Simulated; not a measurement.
# ZrOs: a sublattice displacement scan, part 2 of 2

The task, for ZrOs: measure how stiffly every Zr atom is held.

DFT r2SCAN, scalar-relativistic, plane waves, PAW. The steps go on from the part before.

### Step 7. At x = -0.100 Å

File input.yaml:

```yaml
crystal:
  lattice:
    - [3.2729289375, 0.0, 0.0]
    - [0.0, 3.2729289375, 0.0]
    - [0.0, 0.0, 3.2729289375]
  atoms:
    - { symbol: Zr, position: [0.4823598288, 0.4823598288, 0.4823598288] }
    - { symbol: Os, position: [0.0, 0.0, 0.0] }
basis:
  ecutwfc: 500
kpoints:
  mp_grid: { grid: [18, 18, 18] }
hamiltonian:
  xc: r2scan
scf:
  occupations: { method: gaussian, width: 0.15 }
output:
  forces: true
  stress: true
  eigenvalues: true
  write_density: true
  write_potential: true
  elf: true
  volumetric_format: npy
```

Started as:

```console
> dft run input.yaml --threads 1 --pin off --max-ram 2560MiB --backend cpu --events-out ev --progress --plain --runs-dir out
```

Standard output:

```text
Warning: RAYON_NUM_THREADS=1 ignored (pool sized by the plan → 1); use --threads N
Engine: dft, aarch64-unknown-linux-gnu
Pseudopotentials: kind: paw
Pseudopotential: Zr, paw, valence charge 12, recommended cutoff 500 eV (meta_gga), Zr.paw
Pseudopotential: Os, paw, valence charge 16, recommended cutoff 500 eV (meta_gga), Os.paw
Functional definition: r2SCAN
  parameter k0 = 0.174
  parameter k1 = 0.065
  parameter a1 = 4.9479
  exchange = r2scan_x(k0 = k0, k1 = k1, a1 = a1)
  correlation = r2scan_c
Crystal: 2 atoms, lattice volume = 35.060 Å³
Basis set: ecut = 500 eV, 895 PW (Γ), exchange–correlation on 96×96×96 points (64 copies of the dense FFT grid, shifted against one another)
Bands: 18, of which v1, the nominal top of the filled ones, is band 14 counted from 1 (13 counted from 0)
Symmetry: 6 space group operations
Space group: R3m (ITA 160), of the structure as read, at distance tolerance 3.3e-5 Å
k-points: 580 of 5832 (time reversal used)
Non-local potential: Zr, projectors of the file, l = 0: 3, l = 1: 2, l = 2: 2, l = 3: 2
Non-local potential: Os, projectors of the file, l = 0: 3, l = 1: 2, l = 2: 2, l = 3: 1
PAW form: soft (Blöchl's): semilocal exchange-correlation on the pseudo side does not see the compensation charge
PAW frozen core: Zr, regenerated for the run's functional (the file was generated under x = pbe(κ = 0.804, μ = 0.2195149727645171), c = pbe(β = 0.06672455060314922))
PAW frozen core: Os, regenerated for the run's functional (the file was generated under x = pbe(κ = 0.804, μ = 0.2195149727645171), c = pbe(β = 0.06672455060314922))
PAW one-centre angular grid: Zr, 590 points (default); XC on 160 Gauss nodes
PAW one-centre angular grid: Os, 590 points (default); XC on 160 Gauss nodes
Initial density: superposition of atomic densities (neutral atoms: chi_scale 0, normalization atom), corrected by the library's trained network
Initial wavefunctions: pseudopotential atomic-orbital guess
Functional: x = r2scan, c = r2scan; τ floored in thin density (d = 2e-4 eV/Å³)
SCF iter   1: F=—  HF=-15593.869652 eV  |F-HF|=—  |Δ(HF+E_count)|=         —  Δρ=1.98e-2  dr2=2.69e-1  dr2_τ=7.30e-2  ethr=1.77e-3  ⟨swp⟩=4.0  Hψ=42121  notcnv=0
preconditioner: auto → none  [metal: Δε(μ)=0.024 eV  Ē_g=5.626 eV  σ=0.150 eV  W_gap=0.09  n_scr=6 (ndim 8)  ℏωp=21.7 eV  f_vac=0.000  D(μ)=0.34/eV (n_scr^D=0)  sad-step TF]
SCF iter   2: F=—  HF=-15593.877105 eV  |F-HF|=—  |Δ(HF+E_count)|=   7.45e-3  Δρ=5.40e-3  dr2=4.96e-3  dr2_τ=1.84e-2  ethr=9.60e-4  ⟨swp⟩=2.0  Hψ=16891  notcnv=0
SCF iter   3: F=—  HF=-15593.880609 eV  |F-HF|=—  |Δ(HF+E_count)|=   3.50e-3  Δρ=2.50e-3  dr2=8.47e-4  dr2_τ=2.62e-4  ethr=1.77e-5  ⟨swp⟩=2.0  Hψ=17991  notcnv=0
SCF iter   4: F=—  HF=-15593.881068 eV  |F-HF|=—  |Δ(HF+E_count)|=   4.59e-4  Δρ=1.12e-3  dr2=2.02e-4  dr2_τ=2.57e-5  ethr=3.02e-6  ⟨swp⟩=2.0  Hψ=17722  notcnv=0
SCF iter   5: F=—  HF=-15593.881119 eV  |F-HF|=—  |Δ(HF+E_count)|=   5.09e-5  Δρ=2.99e-4  dr2=2.19e-5  dr2_τ=2.11e-6  ethr=7.23e-7  ⟨swp⟩=2.7  Hψ=18446  notcnv=0
SCF iter   6: F=—  HF=-15593.881106 eV  |F-HF|=—  |Δ(HF+E_count)|=   1.26e-5  Δρ=6.25e-5  dr2=1.33e-6  dr2_τ=8.30e-8  ethr=7.81e-8  ⟨swp⟩=2.9  Hψ=18386  notcnv=0
SCF iter   7: F=—  HF=-15593.881106 eV  |F-HF|=—  |Δ(HF+E_count)|=   3.10e-8  Δρ=1.93e-5  dr2=2.23e-7  dr2_τ=2.45e-8  ethr=4.74e-9  ⟨swp⟩=2.0  Hψ=13934  notcnv=0
SCF iter   8: F=-15593.881106 eV  HF=-15593.881106 eV  |F-HF|=2.33e-10  |Δ(HF+E_count)|=   2.61e-8  Δρ=1.97e-6  dr2=9.68e-10  dr2_τ=5.18e-10  ethr=3.57e-10  ⟨swp⟩=7.6  Hψ=56863  notcnv=0
SCF 1 converged in 8 iterations: F = -15593.881106 eV  dr2 = 9.68e-10
SCF converged after 8 iterations
Free energy (F): -15593.881106 eV
Harris-Foulkes:  -15593.881106 eV  (|F-HF|=2.33e-10)
Internal energy: -15593.876656 eV  (E = F + TS)
E sigma→0 (E₀):  -15593.878881 eV
Entropy (-TS):   -0.004450 eV (-2.225 meV/atom)
Fermi energy:    19.615374 eV
--- Per-component energies (eV) ---
  E_band       = -213.676768
  E_kinetic    = 898.502706
  E_local      = -1557.794356  (includes V_loc(G=0)·N_el)
  E_nonlocal   = 76.806203
  E_hartree    = 580.944534
  E_xc         = -409.721449
  E_vxc        = -526.706372  (∫ρ·V_xc dr)
  E_paw        = -12009.695486  (= ΣΔE_a)
  E_vpaw       = -297.277462  (= ΣTr[D̂ρ^β])
  E_aug_tail   = -0.000141  (compensation charges beyond the density's cutoff)
  E_vtau       = 30.904326  (kinetic-family band-sum trace: ∫τ·v_τ [+ j·A + Jᵃ·Aᵃ] dr)
  E_ewald      = -3172.368912
  E_core_change = -0.549754  (= ΣΔE_core)
  E_smearing   = -0.004450  (= −TS)
  E_closure    = 0.000000  (closes the sum)
  Σ components = -15593.881106   (vs F -15593.881106, Δ=0.00e0)
--- Forces (eV/Å), atoms counted from 1 ---
  atom   1  Zr     0.43937982     0.43937982     0.43937982
  atom   2  Os    -0.43938974    -0.43938974    -0.43938974
  max |Σ_I F_I| component: 9.92e-6 eV/Å
--- Stress (GPa, compression-positive) ---
        0.715022       0.236338       0.236338
        0.236338       0.715022       0.236338
        0.236338       0.236338       0.715022
  P = ⅓ Tr σ = 0.7150 GPa (7.150 kbar)
--- Band table (eV; the first three rows and the last of 580) ---
  k-point 0: bands = ["-68.2642", "-30.8974", "-27.0642", "-27.0599", "-27.0599", "-8.0480", "-8.0451", "-8.0451", "11.2661", "14.3272", "14.3272", "17.8748", "17.9292", "17.9292", "21.9774", "21.9774", "24.9215", "24.9215"]
  k-point 1: bands = ["-68.2641", "-30.8968", "-27.0649", "-27.0606", "-27.0596", "-8.0629", "-8.0465", "-8.0446", "11.3366", "14.3592", "14.3825", "17.8710", "17.9190", "17.9432", "21.8788", "22.0069", "24.6360", "24.6652"]
  k-point 2: bands = ["-68.2638", "-30.8952", "-27.0685", "-27.0608", "-27.0588", "-8.1105", "-8.0453", "-8.0433", "11.5446", "14.4545", "14.5429", "17.8494", "17.8910", "17.9966", "21.5996", "22.0868", "24.0065", "24.0140"]
  k-point 579: bands = ["-68.2563", "-30.7749", "-27.1341", "-27.1288", "-27.1288", "-8.4482", "-8.4449", "-8.4449", "16.4728", "16.4731", "16.4731", "17.3887", "17.3887", "17.4153", "20.4044", "20.4044", "23.7519", "25.1255"]
```

It took 83 s on 1 thread of Arm Neoverse V2, shared host; peak memory 0.76 GiB.

The maps below are laid out on this run's own conventional cell (a, b, c = 4.629, 4.629, 5.669 Å).

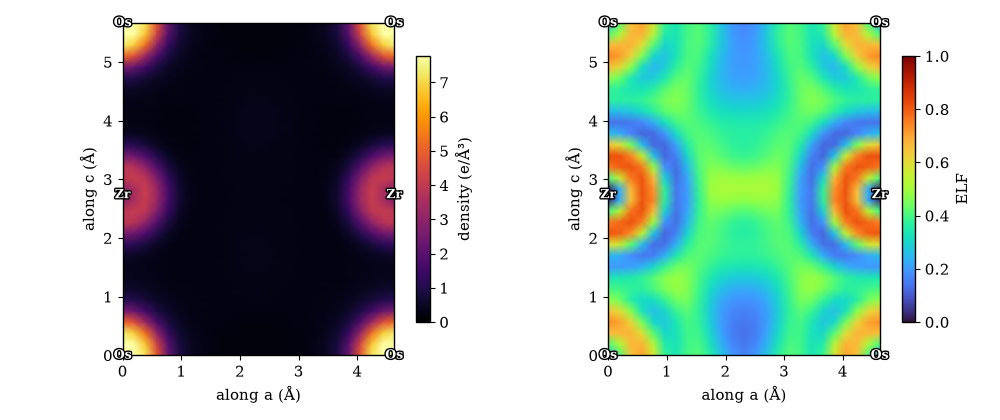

Density (left) and ELF (right) in a lattice plane of the grid's cell (edges 4.63 and 5.67 Å, at 0.000 of the third edge), which holds Zr and Os. Only atoms in the plane are labelled. Both are smooth fields of the valence electrons: close to the nuclei they are not physical.

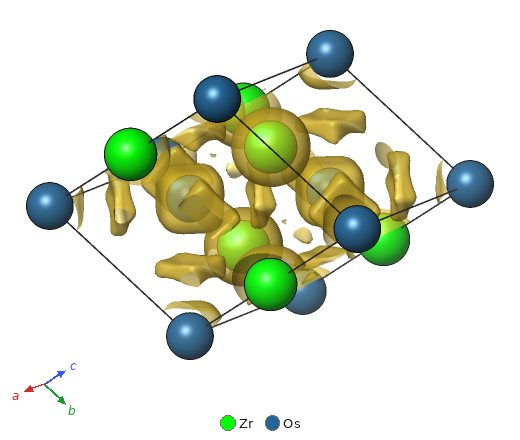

Surface of ELF = 0.46, drawn in one cell.

Maxima of ELF outside the ion cores: 0.52 on the Os–Os line, 1.7 Å from Os.

### Step 8. Results of the scan

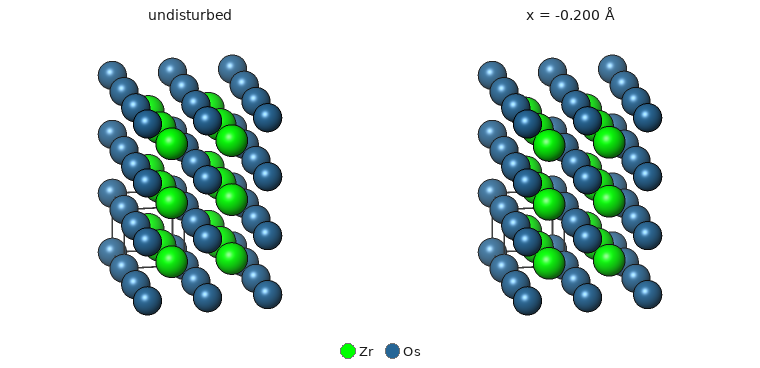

The undisturbed cell and the costliest point of the scan, at one scale, with neighbouring cells.

Collected from the runs (energy zero: the undisturbed cell):

```tsv
x (Å)	ΔE (meV/cell)	force on the moved atoms (eV/Å)	pressure (GPa)
-0.200	152.9	1.548	2.9
-0.100	38.0	0.761	0.7
0.000	0.0	0.000	0.0
0.150	85.6	-1.147	1.6
```

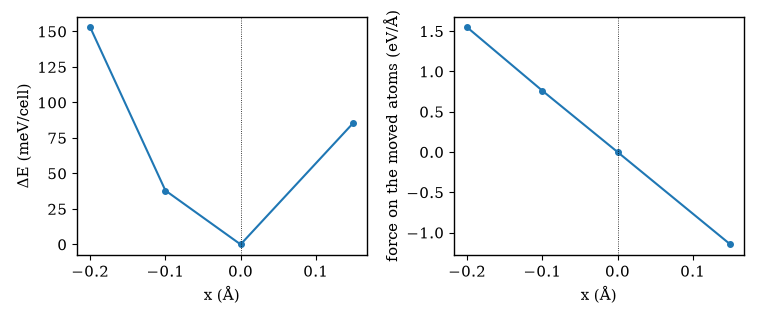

ΔE and force on the moved atoms along the scan.

### Step 9. Summary of results

What follows sums up all 2 parts.

| quantity | value |
| --- | --- |
| force constant along x, from the points at -0.100, 0 and 0.150 Å | 7.62 eV/Å² |
| step 5, run with mp_grid.grid [12, 12, 12], mp_grid.shift [0.5, 0.5, 0.5], n_extra_bands 1 (against step 4) | +2.1 meV/atom; the largest force goes from 1.55 to 1.53 eV/Å |

What this shows: Near the site the force constant is 7.62 eV/Å². The step of 0.15 Å is wide, so anharmonic terms mix in. The undisturbed cell stays the lowest of the sampled points. The runs treat Os without spin-orbit coupling.
